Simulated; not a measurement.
# Vibrational spectrum of crystalline LiMg

LiMg in the cubic space group Pm3̄m; a = 3.414 Å. The plot shows phonons computed with PBEsol from force constants that density-functional perturbation theory gave on 4 × 4 × 4 wavevectors (a plane-wave cutoff of 420 eV and 12 × 12 × 12 k-points), at the computed lattice constants. Acoustic and optical branches have colours of their own.

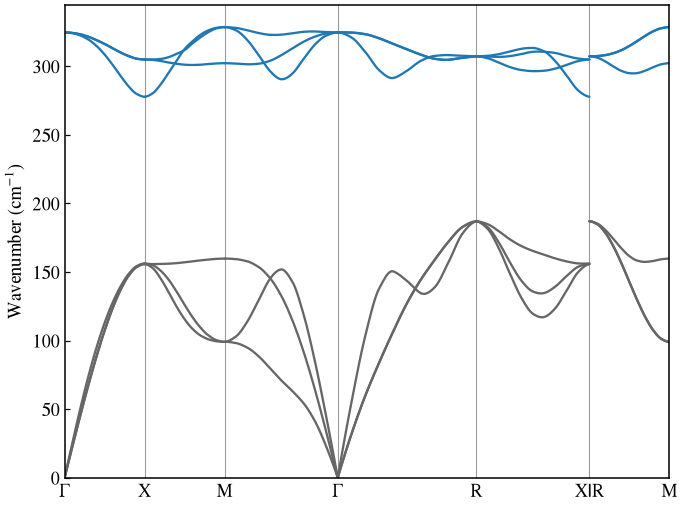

On the lines shown the spectrum ends at 329 cm⁻¹, at M. A gap from 187 to 278 cm⁻¹ parts the acoustic from the optical branches on these lines. The zero-point energy comes to 40.8 meV per atom.

| point | frequencies (cm⁻¹) |
| --- | --- |
| Γ | 0.0 (3×), 325 (3×) |
| X | 156 (2×), 156, 278, 305 (2×) |
| M | 99.1 (2×), 160, 302, 329 (2×) |
| R | 187 (3×), 307 (3×) |

The run says nothing on whether this crystal structure is the stable one.

Run time: 1.7 min on 4 threads of Arm Neoverse V2, shared host (DFPT phonons, PBEsol, LiMg, 2 atoms, k-mesh 12×12×12, cutoff 420 eV, q-mesh 4×4×4).
